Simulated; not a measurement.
Single-point calculation, with input and output: LaAl$_{3}$Cu

LaAl$_{3}$Cu (I4mm, 25 atoms in the cell), computed with DFT, PBEsol, plane waves, PAW, no spin polarisation.

The structure derives from a Materials Project entry.

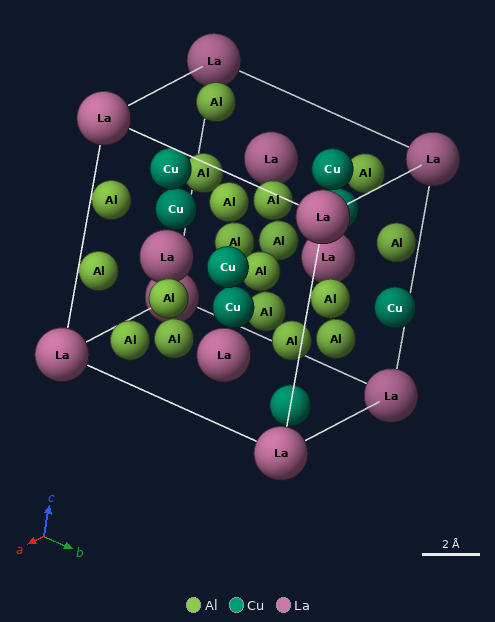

Figure 1. The structure as given in the input (spheres-only view of the cell of the calculation, seen slightly off an axis). An atom can appear more than once, as a periodic image.

**Results in brief**

```json
{"quantity": "outcome", "value": "converged"}
{"quantity": "space group (tolerance 0.01 Å)", "value": "I4mm (107)"}
{"quantity": "electrons treated", "value": "195"}
{"quantity": "free energy", "value": "−71630.1273 eV"}
{"quantity": "Fermi energy", "value": "10.058 eV"}
{"quantity": "gap on the k-point mesh", "value": "none (metallic)"}
{"quantity": "pressure", "value": "0.16 GPa"}
{"quantity": "largest force (length of the vector)", "value": "0.091 eV/Å"}
{"quantity": "hardware", "value": "8 threads of AMD EPYC (Zen 5), 32 GiB of memory available, shared host"}
{"quantity": "wall time", "value": "3.5 s (CPU time 26 s)"}
{"quantity": "peak memory", "value": "1.3 GiB"}
```

**Remarks**

Settings chosen away from the usual ones: kpoints.mp_grid.grid set to [2, 2, 2] (from [3, 3, 3]); scf.initial_density.chi_scale set to 0.3; kpoints.mp_grid.shift set to [0.5, 0.5, 0.5] (from [0.0, 0.0, 0.0]). These settings are looser than, or depart from, a standard set-up, so the numbers are not reference values for this system.

**The input**
```yaml
crystal:
  lattice:
    - [-6.3905869408, -2.1301956469, -5.2860214699]
    - [2.1301956469, -6.3905869408, 5.2860214699]
    - [-2.1301956469, 6.3905869408, 5.2860214699]
  atoms:
    - { symbol: Al, position: [0.4, 0.2045253816, 0.0045253816] }
    - { symbol: Al, position: [0.2, 0.8045253816, 0.2045253816] }
    - { symbol: Al, position: [0.0, 0.4045253816, 0.4045253816] }
    - { symbol: Al, position: [0.6, 0.6045253816, 0.8045253816] }
    - { symbol: Al, position: [0.8, 0.0045253816, 0.6045253816] }
    - { symbol: Al, position: [0.5, 0.7461599789, 0.2461599789] }
    - { symbol: Al, position: [0.3, 0.3461599789, 0.4461599789] }
    - { symbol: Al, position: [0.1, 0.9461599789, 0.6461599789] }
    - { symbol: Al, position: [0.7, 0.1461599789, 0.0461599789] }
    - { symbol: Al, position: [0.9, 0.5461599789, 0.8461599789] }
    - { symbol: Al, position: [0.7, 0.6461599789, 0.5461599789] }
    - { symbol: Al, position: [0.5, 0.2461599789, 0.7461599789] }
    - { symbol: Al, position: [0.3, 0.8461599789, 0.9461599789] }
    - { symbol: Al, position: [0.9, 0.0461599789, 0.3461599789] }
    - { symbol: Al, position: [0.1, 0.4461599789, 0.1461599789] }
    - { symbol: Cu, position: [0.4, 0.4314175649, 0.2314175649] }
    - { symbol: Cu, position: [0.2, 0.0314175649, 0.4314175649] }
    - { symbol: Cu, position: [0.0, 0.6314175649, 0.6314175649] }
    - { symbol: Cu, position: [0.6, 0.8314175649, 0.0314175649] }
    - { symbol: Cu, position: [0.8, 0.2314175649, 0.8314175649] }
    - { symbol: La, position: [0.4, 0.7957380957, 0.5957380957] }
    - { symbol: La, position: [0.2, 0.3957380957, 0.7957380957] }
    - { symbol: La, position: [0.0, 0.9957380957, 0.9957380957] }
    - { symbol: La, position: [0.6, 0.1957380957, 0.3957380957] }
    - { symbol: La, position: [0.8, 0.5957380957, 0.1957380957] }
basis:
  ecutwfc: 420
  xc_grid: 2
kpoints:
  mp_grid: { grid: [2, 2, 2], shift: [0.5, 0.5, 0.5] }
hamiltonian:
  xc: pbesol
scf:
  occupations: { method: gaussian, width: 0.05 }
  initial_density: { chi_scale: 0.3 }
output:
  forces: true
  eigenvalues: true
  stress: true
```

Command:
```bash
dft run input.yaml --threads 8 --pin off --max-ram 14336MiB --backend cpu --events-out ev --progress --plain --runs-dir out
```

**Output**
```
Engine: dft, x86_64-unknown-linux-gnu
Pseudopotentials: kind: paw
Pseudopotential: Al, paw, valence charge 3, recommended cutoff 420 eV (normal), Al.paw
Pseudopotential: Cu, paw, valence charge 19, recommended cutoff 420 eV (normal), Cu.paw
Pseudopotential: La, paw, valence charge 11, recommended cutoff 420 eV (normal), La.paw
Functional definition: PBEsol
  exchange = pbesol_x
  correlation = pbesol_c
Crystal: 25 atoms, lattice volume = 479.731 Å³
Basis set: ecut = 420 eV, 9433 PW (Γ), exchange–correlation on 120×120×120 points (8 copies of the dense FFT grid, shifted against one another)
Bands: 123, of which v1, the nominal top of the filled ones, is band 98 counted from 1 (97 counted from 0)
Symmetry: 20 space group operations
Space group: I4mm (ITA 107), of the structure as read, at distance tolerance 7.8e-5 Å
k-points: 3 of 8 (time reversal used)
Non-local potential: Al, projectors of the file, l = 0: 2, l = 1: 2, l = 2: 1
Non-local potential: Cu, projectors of the file, l = 0: 3, l = 1: 2, l = 2: 3, l = 3: 1
Non-local potential: La, projectors of the file, l = 0: 3, l = 1: 2, l = 2: 2, l = 3: 3
PAW form: soft (Blöchl's): semilocal exchange-correlation on the pseudo side does not see the compensation charge
PAW frozen core: Al, regenerated for the run's functional, and the local potential with it (the file was generated under x = pbe(κ = 0.804, μ = 0.2195149727645171), c = pbe(β = 0.06672455060314922))
PAW frozen core: Cu, regenerated for the run's functional, and the local potential with it (the file was generated under x = pbe(κ = 0.804, μ = 0.2195149727645171), c = pbe(β = 0.06672455060314922))
PAW frozen core: La, regenerated for the run's functional, and the local potential with it (the file was generated under x = pbe(κ = 0.804, μ = 0.2195149727645171), c = pbe(β = 0.06672455060314922))
PAW one-centre angular grid: Al, 110 points (default); XC on 64 Gauss nodes
PAW one-centre angular grid: Cu, 590 points (default); XC on 64 Gauss nodes
PAW one-centre angular grid: La, 590 points (default); XC on 64 Gauss nodes
Initial density: superposition of atomic densities (chi_scale 0.3, normalization cell, long waves kept (reshape's long-wave potential 0.00 eV rms))
Initial wavefunctions: pseudopotential atomic-orbital guess
Functional: x = pbesol(κ = 0.804, μ = 0.12345679012345678), c = pbesol(β = 0.046)
SCF iter   1: F=—  HF=-72188.917015 eV  |F-HF|=—  |Δ(HF+E_count)|=         —  Δρ=1.28e0  dr2=1.02e4  ethr=3.10e-3  ⟨swp⟩=6.0  Hψ=1452  notcnv=0
preconditioner: auto → Kerker (q_TF=auto, 2.348 Å⁻¹)  [metal: Δε(μ)=0.012 eV  Ē_g=6.250 eV  σ=0.050 eV  W_gap=0.13  n_scr=102 (ndim 8)  ℏωp=20.4 eV  f_vac=0.000  D(μ)=120.03/eV (n_scr^D=2482)]
SCF iter   2: F=—  HF=-72352.920960 eV  |F-HF|=—  |Δ(HF+E_count)|=    1.64e2  Δρ=6.53e-1  dr2=1.12e3  ethr=3.10e-3  ⟨swp⟩=24.0  Hψ=5557  notcnv=0  defer=42
preconditioner: auto → Resta (q_TF=auto, 2.348 Å⁻¹)  ε∞=8.3  [insulator: Δε(μ)=0.299 eV  Ē_g=5.072 eV  σ=0.050 eV  W_gap=0.60  n_scr=102 (ndim 8)  ℏωp=13.7 eV  f_vac=0.000  D(μ)=15.90/eV (n_scr^D=120)  ε∞_Penn≈8.3]
SCF iter   3: F=—  HF=-71720.213905 eV  |F-HF|=—  |Δ(HF+E_count)|=    6.33e2  Δρ=3.44e-1  dr2=3.68e2  ethr=3.10e-3  ⟨swp⟩=7.7  Hψ=1397  notcnv=0  defer=62
SCF iter   4: F=—  HF=-71659.940597 eV  |F-HF|=—  |Δ(HF+E_count)|=    6.03e1  Δρ=1.15e-1  dr2=8.06e1  ethr=3.10e-3  ⟨swp⟩=8.7  Hψ=1356  notcnv=0  defer=57
SCF iter   5: F=—  HF=-71663.192650 eV  |F-HF|=—  |Δ(HF+E_count)|=    3.25e0  Δρ=1.78e-1  dr2=1.20e2  ethr=3.10e-3  ⟨swp⟩=5.7  Hψ=957  notcnv=0  defer=55
SCF iter   6: F=—  HF=-71641.863850 eV  |F-HF|=—  |Δ(HF+E_count)|=    2.13e1  Δρ=7.48e-2  dr2=3.35e1  ethr=3.10e-3  ⟨swp⟩=5.7  Hψ=929  notcnv=0  defer=55
SCF iter   7: F=—  HF=-71635.569430 eV  |F-HF|=—  |Δ(HF+E_count)|=    6.29e0  Δρ=4.37e-2  dr2=1.13e1  ethr=3.10e-3  ⟨swp⟩=5.7  Hψ=917  notcnv=0  defer=55
SCF iter   8: F=—  HF=-71630.364001 eV  |F-HF|=—  |Δ(HF+E_count)|=    5.21e0  Δρ=1.06e-2  dr2=8.84e-1  ethr=3.10e-3  ⟨swp⟩=11.0  Hψ=985  notcnv=0  defer=55
SCF iter   9: F=—  HF=-71631.632608 eV  |F-HF|=—  |Δ(HF+E_count)|=    1.27e0  Δρ=2.83e-2  dr2=4.95e0  ethr=4.53e-4  ⟨swp⟩=10.7  Hψ=913  notcnv=0  defer=55  recentre
SCF iter  10: F=—  HF=-71630.280354 eV  |F-HF|=—  |Δ(HF+E_count)|=    1.35e0  Δρ=1.54e-2  dr2=9.08e-1  ethr=4.53e-4  ⟨swp⟩=12.0  Hψ=994  notcnv=0  defer=54
SCF iter  11: F=—  HF=-71630.126341 eV  |F-HF|=—  |Δ(HF+E_count)|=   1.54e-1  Δρ=5.30e-4  dr2=7.92e-4  ethr=4.53e-4  ⟨swp⟩=7.0  Hψ=652  notcnv=0  defer=54
SCF iter  12: F=—  HF=-71630.127154 eV  |F-HF|=—  |Δ(HF+E_count)|=   8.12e-4  Δρ=5.04e-4  dr2=7.68e-4  ethr=4.06e-7  ⟨swp⟩=3.7  Hψ=778  notcnv=0  defer=24
automatic band count: iteration 12 solves 113 bands in place of 123: the levels show a gap, and the empty bands left out lie too high to hold charge; the band table lists the bands solved (type scf.n_extra_bands for more)
SCF iter  13: F=—  HF=-71630.127053 eV  |F-HF|=—  |Δ(HF+E_count)|=   1.01e-4  Δρ=9.13e-5  dr2=3.82e-5  ethr=3.94e-7  ⟨swp⟩=2.0  Hψ=394  notcnv=0  defer=24
SCF iter  14: F=—  HF=-71630.127324 eV  |F-HF|=—  |Δ(HF+E_count)|=   2.71e-4  Δρ=3.78e-6  dr2=1.01e-7  ethr=1.96e-8  ⟨swp⟩=2.3  Hψ=504  notcnv=0  defer=24
SCF iter  15: F=-71630.127324 eV  HF=-71630.127324 eV  |F-HF|=5.78e-9  |Δ(HF+E_count)|=   3.27e-8  Δρ=1.41e-6  dr2=7.51e-9  ethr=5.13e-11  ⟨swp⟩=26.0  Hψ=2809  notcnv=0
SCF 1 converged in 15 iterations: F = -71630.127324 eV  dr2 = 7.51e-9
  greatest PAW one-centre occupation: 1.000 electrons in one spin orbital (limit 2), on the Cu atom at site 19 (counted from 0), in its partial waves of l = 0
```

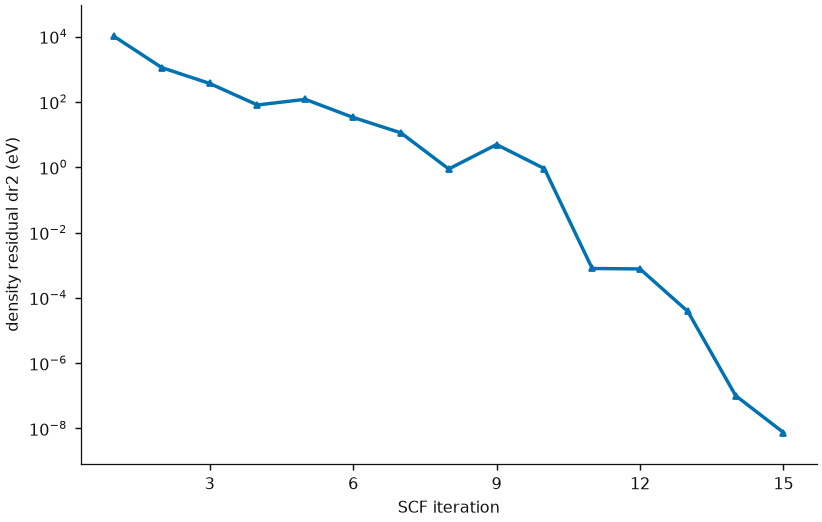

Figure 2. Convergence of the self-consistent field: density residual dr2 against the SCF iteration. The residual comes down, with one marked jump up, by a factor of about 6, at step 9.

```
SCF converged after 15 iterations
Free energy (F): -71630.127324 eV
Harris-Foulkes:  -71630.127324 eV  (|F-HF|=5.78e-9)
Internal energy: -71630.104854 eV  (E = F + TS)
E sigma→0 (E₀):  -71630.116089 eV
Entropy (-TS):   -0.022470 eV (-0.899 meV/atom)
Fermi energy:    10.058466 eV
--- Per-component energies (eV) ---
  E_band       = -2498.996738
  E_kinetic    = 2808.073829
  E_local      = -33088.893962  (includes V_loc(G=0)·N_el)
  E_nonlocal   = 2570.946268
  E_hartree    = 14777.386593
  E_xc         = -1733.940880
  E_vxc        = -1758.316504  (∫ρ·V_xc dr)
  E_paw        = -41574.152890  (= ΣΔE_a)
  E_vpaw       = -2585.591072  (= ΣTr[D̂ρ^β])
  E_aug_tail   = 0.001254  (compensation charges beyond the density's cutoff)
  E_ewald      = -15391.690711
  E_core_change = 2.165644  (= ΣΔE_core)
  E_smearing   = -0.022470  (= −TS)
  E_closure    = 0.000000  (closes the sum)
  Σ components = -71630.127324   (vs F -71630.127324, Δ=0.00e0)
--- Forces (eV/Å), atoms counted from 1 ---
  atom   1  Al    -0.00000000     0.00000000     0.09118886
  atom   2  Al    -0.00000000     0.00000000     0.09118886
  atom   3  Al    -0.00000000     0.00000000     0.09118886
  atom   4  Al    -0.00000000     0.00000000     0.09118886
  atom   5  Al    -0.00000000     0.00000000     0.09118886
  atom   6  Al     0.00000000    -0.00000000    -0.05575122
  atom   7  Al     0.00000000    -0.00000000    -0.05575122
  atom   8  Al     0.00000000    -0.00000000    -0.05575122
  atom   9  Al     0.00000000    -0.00000000    -0.05575122
  atom  10  Al     0.00000000    -0.00000000    -0.05575122
  atom  11  Al    -0.00000000     0.00000000    -0.05575122
  atom  12  Al    -0.00000000     0.00000000    -0.05575122
  atom  13  Al    -0.00000000     0.00000000    -0.05575122
  atom  14  Al    -0.00000000     0.00000000    -0.05575122
  atom  15  Al    -0.00000000     0.00000000    -0.05575122
  atom  16  Cu     0.00000000    -0.00000000    -0.06711868
  atom  17  Cu     0.00000000    -0.00000000    -0.06711868
  atom  18  Cu     0.00000000    -0.00000000    -0.06711868
  atom  19  Cu     0.00000000    -0.00000000    -0.06711868
  atom  20  Cu     0.00000000    -0.00000000    -0.06711868
  atom  21  La    -0.00000000     0.00000000     0.08739476
  atom  22  La    -0.00000000     0.00000000     0.08739476
  atom  23  La    -0.00000000     0.00000000     0.08739476
  atom  24  La    -0.00000000     0.00000000     0.08739476
  atom  25  La    -0.00000000     0.00000000     0.08739476
  max |Σ_I F_I| component: 1.87e-4 eV/Å
--- Stress (GPa, compression-positive) ---
       -0.092887      -0.000000      -0.000000
        0.000000      -0.092887       0.000000
       -0.000000       0.000000       0.665593
  P = ⅓ Tr σ = 0.1599 GPa (1.599 kbar)
--- Band table (eV) ---
  k-point 0: bands = ["-103.0288", "-103.0288", "-103.0288", "-103.0288", "-103.0288", "-60.5579", "-60.5579", "-60.5579", "-60.5579", "-60.5579", "-60.5209", "-60.5209", "-60.5209", "-60.5209", "-60.5209", "-60.5209", "-60.5208", "-60.5208", "-60.5208", "-60.5208", "-22.1963", "-22.1963", "-22.1963", "-22.1963", "-22.1767", "-6.1145", "-6.1145", "-6.0931", "-6.0931", "-6.0931", "-6.0931", "-6.0611", "-6.0611", "-6.0611", "-6.0611", "-6.0223", "-5.8542", "-5.8542", "-5.8542", "-5.8542", "2.1194", "2.1194", "2.1194", "2.1194", "3.9816", "4.5556", "4.5556", "4.5556", "4.5556", "4.7357", "4.7357", "5.2309", "5.6213", "5.6213", "5.6213", "5.6213", "6.2047", "6.2047", "6.2047", "6.2047", "6.2617", "6.2617", "6.2617", "6.2617", "6.3203", "6.3203", "6.3203", "6.3203", "6.4451", "6.4891", "6.4891", "6.4891", "6.4891", "6.5215", "6.6148", "6.7687", "6.7687", "6.9233", "6.9233", "6.9233", "6.9233", "8.0433", "8.3006", "8.3006", "8.3006", "8.3006", "8.5387", "8.5387", "8.5387", "8.5387", "8.6711", "8.6711", "9.5517", "9.5517", "9.5517", "9.5517", "10.0823", "10.0823", "10.0823", "10.0823", "10.7348", "11.0215", "11.0215", "11.0215", "11.0215", "11.7700", "11.7700", "11.7701", "11.7701", "11.9401", "11.9401", "11.9401", "11.9401"]
  k-point 1: bands = ["-103.0288", "-103.0288", "-103.0288", "-103.0288", "-103.0288", "-60.5579", "-60.5579", "-60.5579", "-60.5579", "-60.5579", "-60.5209", "-60.5209", "-60.5209", "-60.5209", "-60.5209", "-60.5208", "-60.5208", "-60.5208", "-60.5208", "-60.5208", "-22.2016", "-22.2011", "-22.1921", "-22.1836", "-22.1835", "-6.1884", "-6.1299", "-6.1129", "-6.1116", "-6.0779", "-6.0688", "-6.0500", "-6.0382", "-6.0181", "-6.0164", "-5.9647", "-5.9637", "-5.8673", "-5.8646", "-5.8106", "1.4295", "2.1686", "2.9592", "2.9843", "3.3150", "3.4023", "4.1772", "4.1912", "4.5053", "5.2803", "5.3689", "5.5818", "5.6153", "5.7694", "5.8424", "5.9384", "6.0410", "6.1117", "6.1637", "6.2051", "6.2378", "6.2546", "6.2556", "6.2681", "6.2714", "6.3272", "6.4004", "6.4196", "6.4196", "6.4397", "6.4594", "6.4989", "6.5001", "6.6241", "6.6257", "6.7176", "6.7423", "6.7708", "7.0342", "7.0886", "7.1421", "7.6063", "7.6594", "8.0167", "8.0659", "8.3947", "8.4876", "8.6947", "8.7020", "8.8900", "8.8959", "9.0046", "9.0079", "9.0641", "9.1067", "9.8069", "9.8603", "10.2263", "10.2819", "10.6661", "10.9567", "11.0028", "11.2362", "11.2440", "11.3858", "11.5179", "11.5659", "11.7195", "11.7781", "11.7933", "11.9761", "11.9875", "12.0347"]
  k-point 2: bands = ["-103.0288", "-103.0288", "-103.0288", "-103.0288", "-103.0288", "-60.5579", "-60.5579", "-60.5579", "-60.5579", "-60.5579", "-60.5209", "-60.5209", "-60.5209", "-60.5209", "-60.5208", "-60.5208", "-60.5208", "-60.5208", "-60.5208", "-60.5208", "-22.2085", "-22.1884", "-22.1884", "-22.1884", "-22.1884", "-6.1354", "-6.1354", "-6.1354", "-6.1354", "-6.1302", "-6.0565", "-6.0565", "-6.0565", "-6.0565", "-5.9234", "-5.9234", "-5.9234", "-5.9234", "-5.8452", "-5.8452", "1.3389", "2.8111", "2.8111", "2.8111", "2.8111", "4.1145", "4.1145", "4.1145", "4.1145", "4.6292", "5.6253", "5.6253", "5.6253", "5.6253", "5.8529", "6.1700", "6.1700", "6.1700", "6.1700", "6.2145", "6.2145", "6.2224", "6.2616", "6.2616", "6.2616", "6.2616", "6.4064", "6.4064", "6.4064", "6.4064", "6.5346", "6.5346", "6.5346", "6.5346", "6.5346", "6.8942", "6.8942", "6.8942", "6.8942", "7.6908", "7.6908", "7.6908", "7.6908", "8.2771", "8.2771", "8.2771", "8.2771", "8.5891", "8.5891", "8.8175", "8.9112", "9.0453", "9.0453", "9.0453", "9.0453", "9.4696", "9.4696", "9.4696", "9.4696", "10.8853", "10.9383", "10.9383", "10.9383", "10.9383", "11.1887", "11.3033", "11.3034", "12.0150", "12.0150", "12.0150", "12.0150", "12.1315", "12.1315"]
```
